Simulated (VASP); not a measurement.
**Dielectric calculation, with input and output: NbInO$_{4}$ (part 1 of 2)**

The run: dielectric calculation of NbInO$_{4}$ (P2/c, 12 atoms in the cell). Method and program: Kohn-Sham DFT of a periodic cell, LDA, VASP PAW LDA potentials, recommended, no spin polarisation (VASP 6.6.1).

The structure derives from an entry of the Crystallography Open Database. It belongs to a series of runs on one base structure; here: grid = ENCUT=300 k=3x3x3 EDIFF=1e-08 PREC=Accurate LREAL=False SIGMA=0.01.

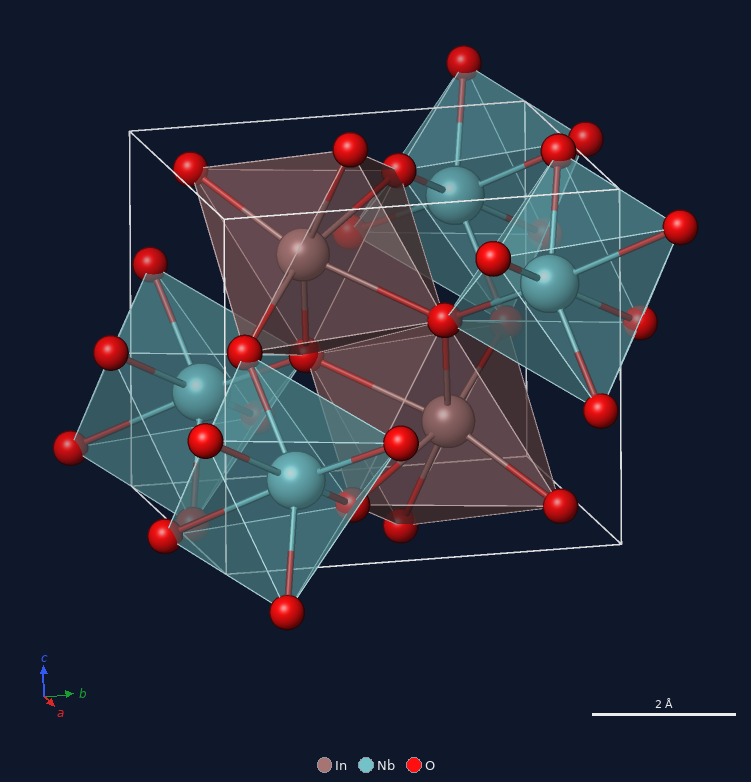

*The input geometry (polyhedral view of the cell of the calculation, seen slightly off an axis; polyhedra are completed across the faces of the cell). An atom can appear more than once, as a periodic image.*

## INCAR
```
ALGO = Normal ; EDIFF = 1E-8
ENCUT = 300 ; ISIF = 2
ISMEAR = 0 ; LASPH = True
LCHARG = False ; LEPSILON = True
LREAL = False ; LWAVE = False
NELM = 100 ; PREC = Accurate
SIGMA = 0.01
```

## KPOINTS
```
k-points
0
Gamma
  3 3 3
```

## POSCAR
```
NbInO4
1.0
    4.8355000000      0.0000000000      0.0000000000
    0.0000000000      5.7709000000      0.0000000000
   -0.1014445258      0.0000000000      5.1429996119
In Nb O
2 2 8
Direct
    0.5000000000      0.3175000000      0.7500000000
    0.5000000000      0.6825000000      0.2500000000
    0.0000000000      0.8221000000      0.7500000000
    0.0000000000      0.1779000000      0.2500000000
    0.2170000000      0.1020000000      0.9380000000
    0.7830000000      0.1020000000      0.5620000000
    0.7830000000      0.8980000000      0.0620000000
    0.2170000000      0.8980000000      0.4380000000
    0.2600000000      0.3820000000      0.4010000000
    0.7400000000      0.3820000000      0.0990000000
    0.7400000000      0.6180000000      0.5990000000
    0.2600000000      0.6180000000      0.9010000000
```

Command:
```bash
cat potpaw_LDA.64/In_d/POTCAR potpaw_LDA.64/Nb_sv/POTCAR potpaw_LDA.64/O/POTCAR > POTCAR
mpirun -np 1 vasp_std > vasp.out
```

## OSZICAR
```
N       E                     dE             d eps       ncg     rms          rms(c)
DAV:   1     0.117759703395E+04    0.11776E+04   -0.36220E+04  1200   0.142E+03
DAV:   2     0.747399247021E+02   -0.11029E+04   -0.10574E+04  1364   0.523E+02
DAV:   3    -0.107050629340E+03   -0.18179E+03   -0.17820E+03  1604   0.221E+02
DAV:   4    -0.120336222342E+03   -0.13286E+02   -0.13178E+02  1960   0.629E+01
DAV:   5    -0.120966827801E+03   -0.63061E+00   -0.62941E+00  2224   0.112E+01    0.284E+01
DAV:   6    -0.104438623136E+03    0.16528E+02   -0.76418E+01  1984   0.567E+01    0.144E+01
DAV:   7    -0.104035085238E+03    0.40354E+00   -0.71715E+00  1896   0.140E+01    0.697E+00
DAV:   8    -0.103806869530E+03    0.22822E+00   -0.60623E-01  1952   0.465E+00    0.240E+00
DAV:   9    -0.103772256590E+03    0.34613E-01   -0.78136E-02  1856   0.190E+00    0.652E-01
DAV:  10    -0.103771245410E+03    0.10112E-02   -0.15388E-02  1848   0.813E-01    0.318E-01
[... 229 further cycles ...]
RMM:  16    -0.183760632600E+01   -0.15610E-04    0.20508E-05  3165   0.915E-03    0.365E-04
RMM:  17    -0.183760145831E+01    0.48677E-05    0.44571E-05  3185   0.807E-03    0.654E-04
RMM:  18    -0.183759987259E+01    0.15857E-05    0.26169E-05  3153   0.746E-03    0.140E-03
RMM:  19    -0.183759791206E+01    0.19605E-05    0.47780E-05  3152   0.702E-03    0.159E-03
RMM:  20    -0.183759966735E+01   -0.17553E-05    0.27980E-05  3145   0.676E-03    0.177E-03
RMM:  21    -0.183759786077E+01    0.18066E-05    0.44850E-05  3135   0.656E-03    0.186E-03
RMM:  22    -0.183760552797E+01   -0.76672E-05    0.26891E-05  3030   0.650E-03    0.122E-03
RMM:  23    -0.183760470554E+01    0.82243E-06    0.38367E-05  3141   0.634E-03    0.122E-03
RMM:  24    -0.183760564813E+01   -0.94259E-06    0.21686E-05  3123   0.630E-03    0.141E-03
RMM:  25    -0.183760407351E+01    0.15746E-05    0.37824E-05  3164   0.623E-03    0.143E-03
```

## Parts of OUTCAR
```
EDIFF = 1E-8
   ENCUT = 300
   ISIF = 2
   ISMEAR = 0
   LASPH = True
   LEPSILON = True
   LREAL = False
   NELM = 100
   PREC = Accurate

 Found     10 irreducible k-points:

 Following reciprocal coordinates:
            Coordinates               Weight
  0.000000  0.000000  0.000000      1.000000
  0.333333  0.000000  0.000000      2.000000
  0.000000  0.333333  0.000000      2.000000
  0.333333  0.333333  0.000000      4.000000
  0.000000  0.000000  0.333333      2.000000
  0.333333  0.000000  0.333333      2.000000
   k-points           NKPTS =     10   k-points in BZ     NKDIM =     10   number of bands    NBANDS=     60
   number of dos      NEDOS =    301   number of ions     NIONS =     12
   total plane-waves  NPLWV =  30240
   dimension x,y,z NGX =    28 NGY =   36 NGZ =   30
   dimension x,y,z NGXF=    56 NGYF=   72 NGZF=   60
   ions per type =               2   2   8
   NGX,Y,Z   is equivalent  to a cutoff of   9.63, 10.37,  9.70 a.u.
   NGXF,Y,Z  is equivalent  to a cutoff of  19.25, 20.74, 19.39 a.u.
 SYSTEM =  unknown system
   PREC   = accura    normal or accurate (medium, high low for compatibility)
   ISTART =      0    job   : 0-new  1-cont  2-samecut
   ICHARG =      2    charge: 1-file 2-atom 10-const
   ISPIN  =      1    spin polarized calculation?
   LNONCOLLINEAR =      F non collinear calculations
   LSORBIT =      F    spin-orbit coupling
   LASPH  =      T    aspherical Exc in radial PAW
   ENCUT  =  300.0 eV  22.05 Ry    4.70 a.u.   6.83  8.15  7.26*2*pi/ulx,y,z
   NELM   =    100;   NELMIN=  2; NELMDL= -5     # of ELM steps
   EDIFF  = 0.1E-07   stopping-criterion for ELM
   LREAL  =      F    real-space projection
   EDIFFG = 0.1E-06   stopping-criterion for IOM
   NSW    =      0    number of steps for IOM
   IBRION =     -1    ionic relax: 0-MD 1-quasi-New 2-CG
   NFREE  =      0    steps in history (QN), initial steepest desc. (CG)
   ISIF   =      2    stress and relaxation
   ISYM   =      2    0-nonsym 1-usesym 2-fastsym
   POTIM  = 0.5000    time-step for ionic-motion
   TEBEG  =    0.0;   TEEND  =   0.0 temperature during run
   PSTRESS=    0.0 pullay stress
   NELECT =     100.0000    total number of electrons
   NUPDOWN=      -1.0000    fix difference up-down
   EMIN   =  10.00;   EMAX   =-10.00  energy-range for DOS
   EFERMI =   0.00;   METHOD = LEGACY
   ISMEAR =     0;   SIGMA  =   0.01  broadening in eV -4-tet -1-fermi 0-gaus
   EFERMI_NEDOS =   21; number of points for ismear=-14 and -15
   IALGO  =     38    algorithm
   IMIX   =      4    mixing-type and parameters
     AMIX     =   0.40;   BMIX     =  1.00
     AMIX_MAG =   1.60;   BMIX_MAG =  1.00
  volume/ion in A,a.u.               =      11.96        80.71
  Fermi-wavevector in a.u.,A,eV,Ry     =   1.451357  2.742668 28.659831  2.106438
  Thomas-Fermi vector in A             =   2.568864
   LORBIT       =      0    0 simple, 1 ext, 2 COOP (PROOUT), +10 PAW based schemes
   GGA     = CA    functional components
   LHFCALC =     F    Hartree Fock is set to
   AEXX    =    0.0000 exact exchange contribution
   IVDW    =     0    specifies the selected vdW correction
   LEPSILON=     T    determine dielectric tensor
   LRPA    =     F    only Hartree local field effects (RPA)
 non-spin polarized calculation
 Gauss-broadening in eV      SIGMA  =   0.01
  energy-cutoff  :      300.00
  volume of cell :      143.52
 maximum number of plane-waves:      1702
   NGX = 13   NGY = 17   NGZ = 15

--------------------------------------- Ionic step        1  -------------------------------------------

 number of electron     100.0000013 magnetization

 E-fermi :   4.7899     XC(G=0): -11.7428     alpha+bet :-13.6594

 val. band max:        4.7149911950   @ k =  -0.3333   0.0000   0.3333
 cond. band min:       8.0312009338   @ k =   0.0000   0.0000   0.3333
 fundamental gap:      3.3162097388
 Fermi energy:         4.7899165902

 k-point     1 :       0.0000    0.0000    0.0000
  band No.  band energies     occupation
      1     -49.2931      2.00000
      2     -49.2664      2.00000
      3     -25.8344      2.00000
      4     -25.7520      2.00000
      5     -25.7102      2.00000
      6     -25.6085      2.00000
      7     -25.6028      2.00000
      8     -25.5501      2.00000
      9     -12.7462      2.00000
     10     -11.9556      2.00000
     11     -11.6218      2.00000
     12     -11.6160      2.00000
     13     -11.5921      2.00000
     14     -11.3324      2.00000
     15     -11.0800      2.00000
     16     -10.9770      2.00000
     17      -7.3169      2.00000
     18      -7.2988      2.00000
     19      -7.2468      2.00000
     20      -7.2291      2.00000
     21      -7.1147      2.00000
     22      -7.1049      2.00000
     23      -7.0899      2.00000
     24      -7.0601      2.00000
     25      -6.9073      2.00000
     26      -6.7190      2.00000
     27      -0.9575      2.00000
     28      -0.7858      2.00000
     29      -0.0279      2.00000
     30       0.5579      2.00000
     31       0.7223      2.00000
     32       1.0925      2.00000
     33       1.1454      2.00000
     34       1.5833      2.00000
     35       1.9262      2.00000
     36       2.0334      2.00000
     37       2.1971      2.00000
     38       2.4392      2.00000
     39       2.6127      2.00000
     40       2.9418      2.00000
     41       2.9434      2.00000
     42       3.0072      2.00000
     43       3.1145      2.00000
     44       3.9079      2.00000
     45       3.9818      2.00000
     46       4.0551      2.00000
     47       4.1615      2.00000
     48       4.1785      2.00000
     49       4.5614      2.00000
     50       4.5733      2.00000
     51       8.2178      0.00000
     52       8.6641      0.00000
     53       8.8456      0.00000
     54       8.8685      0.00000
     55       9.0519      0.00000
     56       9.7734      0.00000
     57       9.8066      0.00000
     58      11.3445      0.00000
     59      12.6311      0.00000
     60      12.8402      0.00000

 k-point     2 :       0.3333    0.0000    0.0000
  band No.  band energies     occupation
      1     -49.2931      2.00000
      2     -49.2664      2.00000
      3     -25.8344      2.00000
      4     -25.7520      2.00000
      5     -25.7145      2.00000
      6     -25.6117      2.00000
      7     -25.6020      2.00000
      8     -25.5504      2.00000
      9     -12.4456      2.00000
     10     -11.8772      2.00000
     11     -11.8321      2.00000
     12     -11.5864      2.00000
     13     -11.5032      2.00000
     14     -11.4072      2.00000
     15     -11.2451      2.00000
     16     -11.1425      2.00000
     17      -7.3156      2.00000
     18      -7.2772      2.00000
     19      -7.2509      2.00000
     20      -7.2271      2.00000
     21      -7.1171      2.00000
     22      -7.1050      2.00000
     23      -7.0967      2.00000
     24      -6.9852      2.00000
     25      -6.9416      2.00000
     26      -6.6559      2.00000
     27      -0.9295      2.00000
     28      -0.4017      2.00000
     29      -0.0546      2.00000
     30       0.5861      2.00000
     31       0.6231      2.00000
     32       0.8465      2.00000
     33       1.2223      2.00000
     34       1.4633      2.00000
     35       1.5967      2.00000
     36       1.7039      2.00000
     37       1.9953      2.00000
     38       2.4290      2.00000
     39       2.6288      2.00000
     40       2.9812      2.00000
     41       3.0924      2.00000
     42       3.4240      2.00000
     43       3.5018      2.00000
     44       3.7522      2.00000
     45       3.7739      2.00000
     46       4.0423      2.00000
     47       4.1770      2.00000
     48       4.2315      2.00000
     49       4.5468      2.00000
     50       4.6692      2.00000
     51       8.5319      0.00000
     52       8.6818      0.00000
     53       8.6953      0.00000
     54       9.0138      0.00000
     55       9.3346      0.00000
     56       9.7610      0.00000
     57      10.0293      0.00000
     58      11.1891      0.00000
     59      12.0847      0.00000
     60      12.2903      0.00000

 k-point     3 :       0.0000    0.3333    0.0000
  band No.  band energies     occupation
      1     -49.2929      2.00000
      2     -49.2667      2.00000
      3     -25.8326      2.00000
      4     -25.7479      2.00000
      5     -25.7088      2.00000
      6     -25.6104      2.00000
      7     -25.6089      2.00000
      8     -25.5522      2.00000
      9     -12.5194      2.00000
     10     -11.9966      2.00000
     11     -11.7561      2.00000
     12     -11.5304      2.00000
     13     -11.5004      2.00000
     14     -11.4709      2.00000
     15     -11.1954      2.00000
     16     -11.0989      2.00000
     17      -7.3001      2.00000
     18      -7.2902      2.00000
     19      -7.2657      2.00000
     20      -7.2342      2.00000
     21      -7.1310      2.00000
     22      -7.1127      2.00000
     23      -7.0774      2.00000
     24      -6.9531      2.00000
     25      -6.8757      2.00000
     26      -6.6672      2.00000
     27      -0.7393      2.00000
     28      -0.3260      2.00000
     29       0.1307      2.00000
     30       0.1881      2.00000
     31       0.3314      2.00000
     32       0.8118      2.00000
     33       1.2788      2.00000
     34       1.5932      2.00000
     35       1.6271      2.00000
     36       2.0175      2.00000
     37       2.1106      2.00000
     38       2.2489      2.00000
     39       2.5315      2.00000
     40       3.0453      2.00000
     41       3.0642      2.00000
     42       3.4307      2.00000
     43       3.4747      2.00000
     44       3.6348      2.00000
     45       3.7127      2.00000
     46       3.8712      2.00000
     47       4.0548      2.00000
     48       4.2869      2.00000
     49       4.3567      2.00000
     50       4.6235      2.00000
     51       8.0838      0.00000
     52       8.6821      0.00000
     53       9.0246      0.00000
     54       9.1129      0.00000
     55       9.4991      0.00000
     56       9.5798      0.00000
     57      10.1796      0.00000
     58      11.3549      0.00000
     59      11.9504      0.00000
     60      12.0254      0.00000

 k-point     4 :       0.3333    0.3333    0.0000
  band No.  band energies     occupation
      1     -49.2928      2.00000
      2     -49.2666      2.00000
      3     -25.8324      2.00000
      4     -25.7470      2.00000
      5     -25.7129      2.00000
      6     -25.6135      2.00000
      7     -25.6080      2.00000
      8     -25.5522      2.00000
      9     -12.3376      2.00000
     10     -12.0446      2.00000
     11     -11.8766      2.00000
     12     -11.7177      2.00000
     13     -11.4369      2.00000
     14     -11.3041      2.00000
     15     -11.1720      2.00000
     16     -11.1068      2.00000
     17      -7.3147      2.00000
     18      -7.2745      2.00000
     19      -7.2653      2.00000
     20      -7.2159      2.00000
     21      -7.1280      2.00000
     22      -7.1178      2.00000
     23      -7.0773      2.00000
     24      -7.0185      2.00000
     25      -6.9659      2.00000
     26      -6.6949      2.00000
     27      -1.0696      2.00000
     28      -0.1922      2.00000
     29       0.2968      2.00000
     30       0.5049      2.00000
     31       0.7516      2.00000
     32       0.9438      2.00000
     33       1.1181      2.00000
     34       1.4654      2.00000
     35       1.7127      2.00000
     36       1.9359      2.00000
     37       2.0849      2.00000
     38       2.2556      2.00000
     39       2.5194      2.00000
     40       2.9544      2.00000
     41       3.0050      2.00000
     42       3.1173      2.00000
     43       3.4270      2.00000
     44       3.6118      2.00000
     45       3.8456      2.00000
     46       3.8908      2.00000
     47       4.0979      2.00000
     48       4.2331      2.00000
     49       4.3268      2.00000
     50       4.5303      2.00000
```

Run time: the VASP run behind this (12 atoms in its input) took 10 min of wall time on one MPI rank of Intel Xeon 6975P-C (Granite Rapids). The host was shared with other jobs.
